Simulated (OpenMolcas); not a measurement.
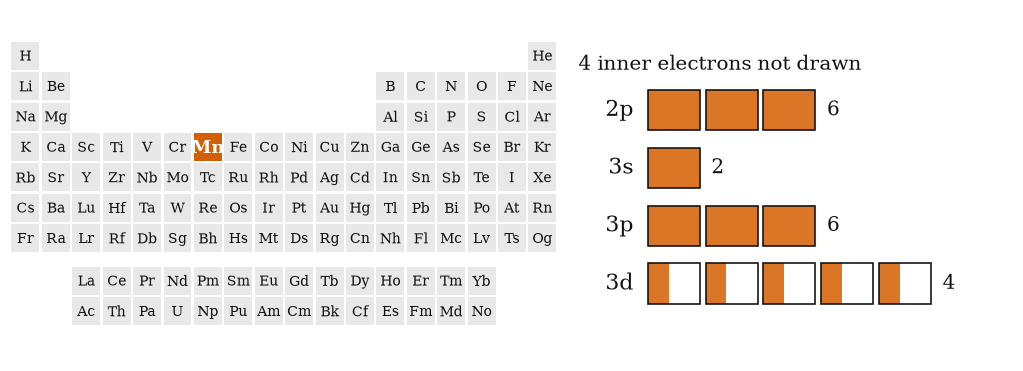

*Left, the place of manganese in the periodic table; right, the outer shells of the leading configuration of the lowest level: a box for each of the 2l + 1 orbitals, shaded by the share of the shell that is filled, with the electron count at the right.*

Run report: Mn³⁺, multiconfigurational calculation (part 1 of 2)

- system: Mn³⁺, among 5 point charges of −1.2 e at 1.74 Å, trigonal bipyramid (D3h), axial distortion 1.03, whose field is part of the energies.
- method: state-averaged CASSCF, active space 4 electrons in the shell 3d, basis ANO-RCC-VDZP, DKH2 scalar Hamiltonian, spin-orbit coupling by RASSI with atomic mean-field integrals (OpenMolcas)

**The input**
```
&GATEWAY
Coord
1

Mn 0.0 0.0 0.0
Basis=ANO-RCC-VDZP
Group=NoSym
NoMove
AngMom=0.0 0.0 0.0
AMFI
XField
5 Angstrom 0
1.740000 0.000000 0.000000 -1.200000
-0.870000 1.506884 0.000000 -1.200000
-0.870000 -1.506884 0.000000 -1.200000
0.000000 0.000000 1.792200 -1.200000
0.000000 0.000000 -1.792200 -1.200000
&SEWARD
&RASSCF
FileOrb=start.orb
Symmetry=1
Spin=5
nActEl=4 0 0
Inactive=9
Ras2=5
CIRoot=5 5 1
SDav=5
CIMx=300
Iter=120 100
PrWF=0.3
OrbListing=Nothing
MaxOrb=0
>>> COPY $Project.JobIph JOB001
&RASSCF
FileOrb=start.orb
Symmetry=1
Spin=3
nActEl=4 0 0
Inactive=9
Ras2=5
CIRoot=45 45 1
SDav=45
CIMx=300
Iter=120 100
PrWF=0.3
OrbListing=Nothing
MaxOrb=0
>>> COPY $Project.JobIph JOB002
&RASSCF
FileOrb=start.orb
Symmetry=1
Spin=1
nActEl=4 0 0
Inactive=9
Ras2=5
CIRoot=50 50 1
SDav=50
CIMx=300
Iter=120 100
PrWF=0.3
OrbListing=Nothing
MaxOrb=0
>>> COPY $Project.JobIph JOB003
&RASSI
NrOfJobIphs=3 5 45 50
1 2 3 4 5
1 2 3 4 5 6 7 8 9 10 11 12 13 14 15 16 17 18 19 20 21 22 23 24 25 26 27
28 29 30 31 32 33 34 35 36 37 38 39 40 41 42 43 44 45
1 2 3 4 5 6 7 8 9 10 11 12 13 14 15 16 17 18 19 20 21 22 23 24 25 26 27
28 29 30 31 32 33 34 35 36 37 38 39 40 41 42 43 44 45 46 47 48 49 50
IphNames
JOB001
JOB002
JOB003
EJob
SpinOrbit
DIPRint=1.0
SOCoupling=1000.0
Subsets=2
Property=9
'ANGMOM' 1 'ANGMOM' 2 'ANGMOM' 3 'MLTPL  1' 1 'MLTPL  1' 2 'MLTPL  1' 3
'AMFI' 1 'AMFI' 2 'AMFI' 3
SOProperty=3
'ANGMOM' 1 'ANGMOM' 2 'ANGMOM' 3
```

The file start.orb holds starting orbitals from an earlier step. A driver script formed the levels outside the program, from RASSI's spin-orbit matrix and the active-space energies, averaged over the components of each term or state.

**Output (extracts)**
```
--- SEWARD ---
Basis set label: MN.ANO-RCC...5S4P2D1F.

      Electronic valence basis set:
      ------------------
      Associated Effective Charge  25.000000 au
      Associated Actual Charge     25.000000 au
      Nuclear Model: Point charge

      Shell  nPrim  nBasis  Cartesian Spherical Contaminant
         s      21       5        X
         p      15       4        X
         d      10       2                 X
         f       6       1                 X
                  Relativistic Douglas-Kroll-Hess integrals:
                    - DKH order of Hamiltonian: 2
                    - DKH order of Properties : 0
                  Atomic mean-field integrals
--- RASSCF ---
Wave function specifications:
      -----------------------------

      Number of closed shell electrons          18
      Number of electrons in active shells       4
      Max number of holes in RAS1 space          0
      Max nr of electrons in RAS3 space          0
      Number of inactive orbitals                9
      Number of active orbitals                  5
      Number of secondary orbitals              20
      Spin quantum number                      2.0
      State symmetry                             1
Orbital specifications:
      -----------------------

      Symmetry species                           1
                                                 a
      Frozen orbitals                            0
      Inactive orbitals                          9
      Active orbitals                            5
      RAS1 orbitals                              0
      RAS2 orbitals                              5
      RAS3 orbitals                              0
      Secondary orbitals                        20
      Deleted orbitals                           0
      Number of basis functions                 34
      Number of CSFs                             5
      Number of root(s) required                 5
      Iter CI   SX   CI       RASSCF       Energy    max ROT     max BLB   max BLB  Level Ln srch  Step   QN
          iter iter root      energy       change     param      element    value   shift minimum  type update
 Nr of preliminary CI iterations:   1
      Total energies have been shifted. Add                -1000.00 au
        1   1    7    0  -160.64099059    0.00E+00  -1.86E-01*   9  22 1 -3.38E-01*  0.00   0.00    SX    NO
        2   1    7    0  -160.79009518   -1.49E-01*  6.04E-02    7  20 1  2.30E-01*  0.29   0.00    SX    NO
        3   1    7    0  -160.81343561   -2.33E-02* -2.86E-02    9  22 1 -7.33E-02*  0.15   0.00    SX    NO
        4   1    6    0  -160.81674086   -3.31E-03*  1.34E-02    8  21 1  3.80E-02*  0.21   0.00    SX    NO
        5   1    6    0  -160.81755639   -8.16E-04*  4.24E-03    9  22 1 -1.74E-02*  0.18   0.68    QN   YES
        6   1    5    0  -160.81778030   -2.24E-04* -1.19E-04    9  22 1 -2.22E-04*  0.19   1.01    QN   YES
        7   1    4    0  -160.81778035   -5.15E-08*  4.63E-05    8  10 1 -4.53E-05   0.19   1.00    QN   YES
        8   1    4    0  -160.81778035   -3.31E-09   8.89E-06    8  21 1  1.30E-05   0.19   0.95    QN   YES
      Convergence after  8 iterations
        9   1    4    0  -160.81778035   -3.03E-10   8.89E-06    8  10 1 -1.55E-06   0.19   0.95    QN   YES
      Natural orbitals and occupation numbers for root  1
      sym 1:   1.000000   1.000000   0.000000   1.000000   1.000000
      Natural orbitals and occupation numbers for root  2
      sym 1:  -0.000000   1.000000   1.000000   1.000000   1.000000
      Natural orbitals and occupation numbers for root  3
      sym 1:   1.000000   1.000000   1.000000   1.000000   0.000000
::    RASSCF root number  1 Total energy:  -1160.83119338
::    RASSCF root number  2 Total energy:  -1160.81485745
::    RASSCF root number  3 Total energy:  -1160.81485744
::    RASSCF root number  4 Total energy:  -1160.81399674
::    RASSCF root number  5 Total energy:  -1160.81399674
--- RASSCF ---
Wave function specifications:
      -----------------------------

      Number of closed shell electrons          18
      Number of electrons in active shells       4
      Max number of holes in RAS1 space          0
      Max nr of electrons in RAS3 space          0
      Number of inactive orbitals                9
      Number of active orbitals                  5
      Number of secondary orbitals              20
      Spin quantum number                      1.0
      State symmetry                             1
Orbital specifications:
      -----------------------

      Symmetry species                           1
                                                 a
      Frozen orbitals                            0
      Inactive orbitals                          9
      Active orbitals                            5
      RAS1 orbitals                              0
      RAS2 orbitals                              5
      RAS3 orbitals                              0
      Secondary orbitals                        20
      Deleted orbitals                           0
      Number of basis functions                 34
      Number of CSFs                            45
      Number of root(s) required                45
      Iter CI   SX   CI       RASSCF       Energy    max ROT     max BLB   max BLB  Level Ln srch  Step   QN
          iter iter root      energy       change     param      element    value   shift minimum  type update
 Nr of preliminary CI iterations:   1
      Total energies have been shifted. Add                -1000.00 au
        1   1    6    0  -160.65416727    0.00E+00   1.67E-02   13  26 1 -1.80E-02*  0.18   0.00    SX    NO
        2   1    6    0  -160.65528874   -1.12E-03* -4.36E-03    8  21 1 -1.96E-02*  0.16   0.00    SX    NO
        3   1    6    0  -160.65542628   -1.38E-04* -2.89E-03    8  21 1  6.34E-03*  0.17   0.00    SX    NO
        4   1    6    0  -160.65545646   -3.02E-05* -1.30E-03    8  21 1 -3.74E-03*  0.16   0.00    SX    NO
        5   1    5    0  -160.65546367   -7.21E-06*  4.48E-04    8  21 1  1.75E-03*  0.17   0.67    QN   YES
        6   1    4    0  -160.65546603   -2.37E-06* -4.74E-06    9  19 1  8.92E-06   0.17   1.00    QN   YES
        7   1    3    0  -160.65546603   -2.53E-10  -7.67E-07    9  22 1 -2.64E-06   0.17   1.21    QN   YES
      Convergence after  7 iterations
        8   1    3    0  -160.65546603   -1.05E-11  -7.67E-07    7  14 1 -1.44E-07   0.17   1.21    QN   YES
      Natural orbitals and occupation numbers for root  1
      sym 1:   0.704148   1.263597   0.064510   1.263597   0.704148
      Natural orbitals and occupation numbers for root  2
      sym 1:   0.704479   1.263017   0.065007   1.263018   0.704479
      Natural orbitals and occupation numbers for root  3
      sym 1:   0.905166   1.000342   0.189668   0.999658   0.905166
::    RASSCF root number  1 Total energy:  -1160.72318104
::    RASSCF root number  2 Total energy:  -1160.72311059
::    RASSCF root number  3 Total energy:  -1160.72097204
::    RASSCF root number  4 Total energy:  -1160.72097204
::    RASSCF root number  5 Total energy:  -1160.71438076
::    RASSCF root number  6 Total energy:  -1160.71438076
::    RASSCF root number  7 Total energy:  -1160.71344607
::    RASSCF root number  8 Total energy:  -1160.71344607
::    RASSCF root number  9 Total energy:  -1160.71023435
::    RASSCF root number 10 Total energy:  -1160.70800944
::    RASSCF root number 11 Total energy:  -1160.70800944
::    RASSCF root number 12 Total energy:  -1160.70683450
::    RASSCF root number 13 Total energy:  -1160.70006959
::    RASSCF root number 14 Total energy:  -1160.70006958
::    RASSCF root number 15 Total energy:  -1160.69852325
::    RASSCF root number 16 Total energy:  -1160.69852325
::    RASSCF root number 17 Total energy:  -1160.69419210
::    RASSCF root number 18 Total energy:  -1160.69419210
::    RASSCF root number 19 Total energy:  -1160.69282723
::    RASSCF root number 20 Total energy:  -1160.69243621
::    RASSCF root number 21 Total energy:  -1160.69241719
::    RASSCF root number 22 Total energy:  -1160.68612102
::    RASSCF root number 23 Total energy:  -1160.68612102
::    RASSCF root number 24 Total energy:  -1160.68368335
::    RASSCF root number 25 Total energy:  -1160.68368335
::    RASSCF root number 26 Total energy:  -1160.68026517
::    RASSCF root number 27 Total energy:  -1160.68026516
::    RASSCF root number 28 Total energy:  -1160.67984256
::    RASSCF root number 29 Total energy:  -1160.67281004
::    RASSCF root number 30 Total energy:  -1160.67278733
--- RASSCF ---
Wave function specifications:
      -----------------------------

      Number of closed shell electrons          18
      Number of electrons in active shells       4
      Max number of holes in RAS1 space          0
      Max nr of electrons in RAS3 space          0
      Number of inactive orbitals                9
      Number of active orbitals                  5
      Number of secondary orbitals              20
      Spin quantum number                      0.0
      State symmetry                             1
Orbital specifications:
      -----------------------

      Symmetry species                           1
                                                 a
      Frozen orbitals                            0
      Inactive orbitals                          9
      Active orbitals                            5
      RAS1 orbitals                              0
      RAS2 orbitals                              5
      RAS3 orbitals                              0
      Secondary orbitals                        20
      Deleted orbitals                           0
      Number of basis functions                 34
      Number of CSFs                            50
      Number of root(s) required                50
      Iter CI   SX   CI       RASSCF       Energy    max ROT     max BLB   max BLB  Level Ln srch  Step   QN
          iter iter root      energy       change     param      element    value   shift minimum  type update
 Nr of preliminary CI iterations:   1
      Total energies have been shifted. Add                -1000.00 au
        1   1    6    0  -160.57496067    0.00E+00   8.10E-03   13  26 1 -8.70E-03*  0.16   0.00    SX    NO
        2   1    6    0  -160.57524061   -2.80E-04*  2.24E-03    7  20 1 -1.00E-02*  0.15   0.00    SX    NO
        3   1    6    0  -160.57527692   -3.63E-05*  1.47E-03    7  20 1  3.38E-03*  0.16   0.00    SX    NO
        4   1    5    0  -160.57528522   -8.30E-06* -6.83E-04    9  22 1 -2.01E-03*  0.16   0.00    SX    NO
        5   1    5    0  -160.57528729   -2.08E-06* -2.37E-04    7  20 1  9.65E-04*  0.16   0.66    QN   YES
        6   1    3    0  -160.57528801   -7.17E-07* -1.92E-06    9  22 1 -5.01E-06   0.16   1.00    QN   YES
        7   1    2    0  -160.57528801   -5.41E-11   3.18E-07    9  22 1 -1.30E-06   0.16   1.19    QN   YES
      Convergence after  7 iterations
        8   1    2    0  -160.57528801   -3.87E-12   3.18E-07    7  20 1  6.17E-08   0.16   1.19    QN   YES
      Natural orbitals and occupation numbers for root  1
      sym 1:   0.999871   1.000119   0.000020   1.000119   0.999871
      Natural orbitals and occupation numbers for root  2
      sym 1:   1.000000   1.000000   0.000001   1.000000   1.000000
      Natural orbitals and occupation numbers for root  3
      sym 1:   0.598487   1.342552   0.117920   1.342552   0.598487
::    RASSCF root number  1 Total energy:  -1160.67305234
::    RASSCF root number  2 Total energy:  -1160.67305129
::    RASSCF root number  3 Total energy:  -1160.67013193
::    RASSCF root number  4 Total energy:  -1160.66726369
::    RASSCF root number  5 Total energy:  -1160.66726369
::    RASSCF root number  6 Total energy:  -1160.66554560
::    RASSCF root number  7 Total energy:  -1160.66548263
::    RASSCF root number  8 Total energy:  -1160.66017570
::    RASSCF root number  9 Total energy:  -1160.66017570
::    RASSCF root number 10 Total energy:  -1160.65874550
::    RASSCF root number 11 Total energy:  -1160.65874550
::    RASSCF root number 12 Total energy:  -1160.65646012
::    RASSCF root number 13 Total energy:  -1160.65646012
::    RASSCF root number 14 Total energy:  -1160.65479923
::    RASSCF root number 15 Total energy:  -1160.65479923
::    RASSCF root number 16 Total energy:  -1160.64917366
::    RASSCF root number 17 Total energy:  -1160.64909191
::    RASSCF root number 18 Total energy:  -1160.64572218
::    RASSCF root number 19 Total energy:  -1160.64432078
::    RASSCF root number 20 Total energy:  -1160.64432078
::    RASSCF root number 21 Total energy:  -1160.63294009
::    RASSCF root number 22 Total energy:  -1160.63294009
::    RASSCF root number 23 Total energy:  -1160.61722968
::    RASSCF root number 24 Total energy:  -1160.61531865
::    RASSCF root number 25 Total energy:  -1160.61449683
::    RASSCF root number 26 Total energy:  -1160.61449683
::    RASSCF root number 27 Total energy:  -1160.60144986
::    RASSCF root number 28 Total energy:  -1160.60144986
::    RASSCF root number 29 Total energy:  -1160.58415182
::    RASSCF root number 30 Total energy:  -1160.58407190
```

(Continued in part 2.) Outcome of the run: converged.

Time and hardware: the OpenMolcas run behind this took 27 s on one thread (processor not recorded).
